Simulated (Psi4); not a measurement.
**HF/3-21G run of CH5N (methylamine)**

What is the vertical electron affinity of CH5N (methylamine) at HF/3-21G? 

The results are computed with Psi4 1.11.

1 further run of the same task is left out (set aside as unsound or not needed).

**Measured values to compare with.**

From NIST CCCBDB, for the gas: dipole moment 1.31 D.

The runs below are set against these values where they give the same quantity.

**1. The system as given**

CH5N: 7 atoms, total charge 0, spin state singlet. As SMILES, `CN`. The shape is that of a PBE0-D4/def2-TZVP optimisation.

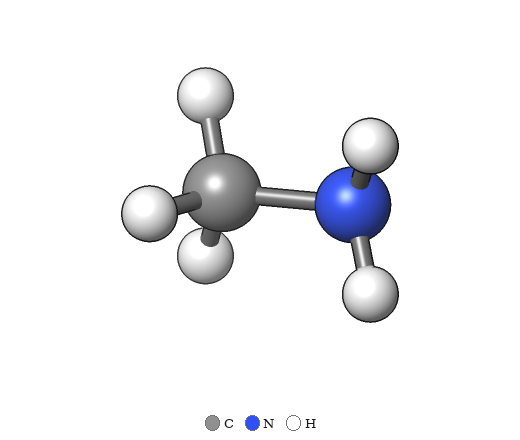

Viewed from a chosen angle; carbon grey, nitrogen blue, hydrogen white.

**2. Energy and forces at HF/3-21G**

File job.json:

```json
{
 "schema_name": "qcschema_input",
 "schema_version": 1,
 "molecule": {
  "schema_name": "qcschema_molecule",
  "schema_version": 2,
  "symbols": ["C", "N", "H", "H", "H", "H", "H"],
  "geometry": [-0.89535224, -0.2615381, -0.5319579, 1.51480446, 0.73869394, 0.3221983, -1.8602464, -1.52387515, 0.80785792, -0.61831839, -1.30523383, -2.29129293, -2.17412991, 1.30258822, -0.95525656, 2.73632343, -0.68143524, 0.70581271, 1.29691904, 1.73061118, 1.94244948],
  "molecular_charge": 0,
  "molecular_multiplicity": 1,
  "fix_symmetry": "c1"
 },
 "driver": "gradient",
 "model": {
  "method": "scf",
  "basis": "3-21G"
 },
 "keywords": {
  "puream": true,
  "e_convergence": 1e-09,
  "d_convergence": 1e-08,
  "scf_type": "pk",
  "scf_properties": ["QUADRUPOLE", "WIBERG_LOWDIN_INDICES", "MAYER_INDICES"]
 }
}
```

On the command line:

```sh
$ psi4 --qcschema job.json -n 1 --memory 1600MB
```

stdout, cut to the lines that bear on the results:

```text
[...]
  Running in c1 symmetry.
[...]
  Nuclear repulsion =   42.140878610050962
[...]
  Multiplicity = 1
[...]
  Nalpha       = 9
  Nbeta        = 9
[...]
    Number of basis functions: 28
[...]
   @RHF iter   1:   -94.62853631792268   -5.42554e-01   1.09205e-02 DIIS/ADIIS
[...]
   @RHF iter  10:   -94.68014219813844   -1.16529e-12   3.51062e-09 DIIS
[...]
    Orbital Energies [Eh]
    ---------------------
    Doubly Occupied:
       1A    -15.449724     2A    -11.183142     3A     -1.168946
       4A     -0.893387     5A     -0.656341     6A     -0.598092
       7A     -0.552703     8A     -0.509604     9A     -0.372028
[...]
  @RHF Final Energy:   -94.68014219813844
   => Energetics <=
    Nuclear Repulsion Energy =             42.1408786100509616
    One-Electron Energy =                -210.8741059013148060
    Two-Electron Energy =                  74.0530850931254179
    Total Energy =                        -94.6801421981384408
[...]
 Multipole Moments:
 ------------------------------------------------------------------------------------
     Multipole            Electronic (a.u.)      Nuclear  (a.u.)        Total (a.u.)
 ------------------------------------------------------------------------------------
 L = 1.  Multiply by 2.5417464519 to convert [e a0] to [Debye]
 Dipole X            :          0.8558417           -1.0956830           -0.2398413
 Dipole Y            :          0.3837000           -0.7749266           -0.3912266
 Dipole Z            :          0.2478457            0.2360721            0.4839178
 Magnitude           :                                                    0.6669022
 L = 2.  Multiply by 1.3450342976 to convert [e a0^2] to [Debye ang]
 Quadrupole XX       :        -47.9748805           37.4964669          -10.4784136
 Quadrupole XY       :        -10.9179510            9.6741715           -1.2437794
[...]
  -Total Gradient:
     Atom            X                  Y                   Z
    ------   -----------------  -----------------  -----------------
       1        0.021448220382     0.006223479873     0.012942541671
       2       -0.011916067659     0.002711132884    -0.019313932914
       3       -0.003161771442    -0.003714380990     0.003537530166
       4        0.000692376943    -0.003052208227    -0.005723746412
       5       -0.004002546604     0.004837653417    -0.001680058846
       6       -0.001532685004    -0.003500244459     0.005100298007
       7       -0.001527526616    -0.003505432498     0.005137368328
[...]
```

The result, in JSON:

```text
{
 "driver": "gradient",
 "model": {
  "method": "scf",
  "basis": "3-21G"
 },
 "success": true,
 "return_result": [0.0214482203815394, 0.006223479873072129, 0.012942541670926316, -0.011916067658546282, 0.0027111328841391558, -0.01931393291404293, -0.0031617714415468068, -0.003714380990436722, 0.0035375301663958525, 0.0006923769427143039, -0.0030522082268197304, -0.0057237464119940795, -0.004002546603707774, 0.004837653417000848, -0.0016800588464522676, -0.0015326850044085072, -0.0035002444593548176, 0.005100298007059648, -0.0015275266164515716, -0.0035054324976766527, 0.005137368328046843],
 "properties": {
  "calcinfo_nbasis": 28,
  "calcinfo_nmo": 28,
  "calcinfo_nalpha": 9,
  "calcinfo_nbeta": 9,
  "calcinfo_natom": 7,
  "nuclear_repulsion_energy": 42.14087861005096,
  "return_energy": -94.68014219813844,
  "return_gradient": [0.0214482203815394, 0.006223479873072129, 0.012942541670926316, -0.011916067658546282, 0.0027111328841391558, -0.01931393291404293, -0.0031617714415468068, -0.003714380990436722, 0.0035375301663958525, 0.0006923769427143039, -0.0030522082268197304, -0.0057237464119940795, -0.004002546603707774, 0.004837653417000848, -0.0016800588464522676, -0.0015326850044085072, -0.0035002444593548176, 0.005100298007059648, -0.0015275266164515716, -0.0035054324976766527, 0.005137368328046843],
  "scf_one_electron_energy": -210.8741059013148,
  "scf_two_electron_energy": 74.05308509312542,
  "scf_dipole_moment": [-0.2398412664111118, -0.39122660087580163, 0.483917813457433],
  "scf_total_energy": -94.68014219813844,
  "scf_total_gradient": [0.0214482203815394, 0.006223479873072129, 0.012942541670926316, -0.011916067658546282, 0.0027111328841391558, -0.01931393291404293, -0.0031617714415468068, -0.003714380990436722, 0.0035375301663958525, 0.0006923769427143039, -0.0030522082268197304, -0.0057237464119940795, -0.004002546603707774, 0.004837653417000848, -0.0016800588464522676, -0.0015326850044085072, -0.0035002444593548176, 0.005100298007059648, -0.0015275266164515716, -0.0035054324976766527, 0.005137368328046843],
  "scf_iterations": 10
 }
}
```

Wall time 1.5 s (1 thread of AMD EPYC 9R45 (Zen 5), shared host); peak memory 0.18 GiB.

**3. The doublet anion**

File ch5n.py:

```python
import psi4

psi4.set_memory('1600 MB')
psi4.set_num_threads(1)
psi4.core.set_output_file('run.log', False)

mol = psi4.geometry("""
-1 2
C
N 1 1.452965
H 1 1.099826 2 115.35561
H 1 1.092377 3 107.73623 2 122.46097
H 1 1.092331 4 106.94629 3 -115.59514
H 2 1.011827 1 110.64771 5 -179.34126
H 2 1.011904 6 106.74206 1 120.44871
units angstrom
symmetry c1
no_reorient
no_com
""")

options = {'basis': '3-21G', 'reference': 'uhf', 'puream': True, 'e_convergence': 1e-09, 'd_convergence': 1e-08, 'scf_type': 'pk', 'maxiter': 200}
psi4.set_options(options)

E, wfn = psi4.gradient("scf", molecule=mol, return_wfn=True)
psi4.oeprop(wfn, "LOWDIN_CHARGES", "QUADRUPOLE", "MULLIKEN_CHARGES", title="SCF")
print('gradient / Eh bohr^-1')
print(E.np.round(6))
print(f'energy = {wfn.energy():.10f} Eh')
```

On the command line:

```sh
$ python ch5n.py
```

run.log, cut to the lines that bear on the results:

```text
[...]
  Running in c1 symmetry.
[...]
  Nuclear repulsion =   42.140878594563347
[...]
  Multiplicity = 2
[...]
  Nalpha       = 10
  Nbeta        = 9
[...]
    Number of basis functions: 28
[...]
   @UHF iter   1:   -94.32429791718377   -2.38316e-01   1.50713e-02 DIIS/ADIIS
[...]
   @UHF iter  17:   -94.42333184627182   -2.13163e-13   5.53676e-09 DIIS
[...]
   @S^2 Observed:                7.569194235E-01
[...]
  @UHF Final Energy:   -94.42333184627182
   => Energetics <=
    Nuclear Repulsion Energy =             42.1408785945633468
    One-Electron Energy =                -215.4229483696160514
    Two-Electron Energy =                  78.8587379287808972
    Total Energy =                        -94.4233318462718216
  UHF NO Occupations:
  HONO-2 :    8  A 1.9993289
  HONO-1 :    9  A 1.9978766
[...]
  -Total Gradient:
     Atom            X                  Y                   Z
    ------   -----------------  -----------------  -----------------
       1        0.000044302861     0.011298404249     0.034428430991
       2       -0.000038177339     0.060214728059     0.003289602714
       3       -0.000014881239    -0.008368370875    -0.003024472905
       4        0.003989553285    -0.002412864945    -0.003680787810
       5       -0.004012627990    -0.002415092411    -0.003665477532
       6        0.052586335351    -0.029160091212    -0.013677493149
       7       -0.052554504928    -0.029156712864    -0.013669802308
[...]
 Multipole Moments:
 ------------------------------------------------------------------------------------
     Multipole            Electronic (a.u.)      Nuclear  (a.u.)        Total (a.u.)
 ------------------------------------------------------------------------------------
 L = 1.  Multiply by 2.5417464519 to convert [e a0] to [Debye]
 Dipole X            :         -0.0001055           -0.0001713           -0.0002768
 Dipole Y            :         -0.8806630            0.6973995           -0.1832636
 Dipole Z            :          0.1362124           -1.1706393           -1.0344269
 Magnitude           :                                                    1.0505354
 L = 2.  Multiply by 1.3450342976 to convert [e a0^2] to [Debye ang]
 Quadrupole XX       :        -25.1007906           10.2127032          -14.8880874
 Quadrupole XY       :         -0.0010989            0.0003893           -0.0007097
[...]
```

On the terminal:

```text
gradient / Eh bohr^-1
[[ 4.4000e-05  1.1298e-02  3.4428e-02]
 [-3.8000e-05  6.0215e-02  3.2900e-03]
 [-1.5000e-05 -8.3680e-03 -3.0240e-03]
 [ 3.9900e-03 -2.4130e-03 -3.6810e-03]
 [-4.0130e-03 -2.4150e-03 -3.6650e-03]
 [ 5.2586e-02 -2.9160e-02 -1.3677e-02]
 [-5.2555e-02 -2.9157e-02 -1.3670e-02]]
energy = -94.4233318463 Eh
```

It took 1.6 s on 1 thread of AMD EPYC 9R45 (Zen 5), shared host; peak memory 0.18 GiB.

**4. What came out**

Level: HF/3-21G.

```
                                         quantity         value
                       singlet CH5N: total energy  -94.68014 Eh
                      singlet CH5N: dipole moment        1.70 D
                        singlet CH5N: HOMO energy     -10.12 eV
                        singlet CH5N: LUMO energy       7.33 eV
                      singlet CH5N: HOMO–LUMO gap      17.45 eV
           singlet CH5N: largest force on an atom    1.327 eV/Å
                      doublet anion: total energy  -94.42333 Eh
doublet anion: HOMO energy (highest over α and β)       6.56 eV
 doublet anion: LUMO energy (lowest over α and β)      13.71 eV
                              doublet anion: ⟨S²⟩         0.757
          doublet anion: largest force on an atom    3.171 eV/Å
vertical electron affinity (to the doublet anion)     -6.988 eV
```

**Reading.** The anion lies 6.99 eV (161 kcal/mol) above the neutral: the electron isn't bound at this level, and such a value depends on the basis. Without diffuse functions anions come out too high. Hartree–Fock misses the correlation that binds many anions. The largest force (singlet CH5N) is 1.33 eV/Å: the shape isn't a stationary point for this species at this level. At HF/3-21G: Experiment gives 1.31 D for the dipole moment (NIST CCCBDB), so the computed value is 0.39 D (29 %) too high. Mulliken charges (doublet anion) run from -0.64 on N2 to +0.07 on H5. The HOMO (doublet anion) lies at positive energy, 6.56 eV: the electron is unbound at this level or held by a compact basis; values depend on the basis.
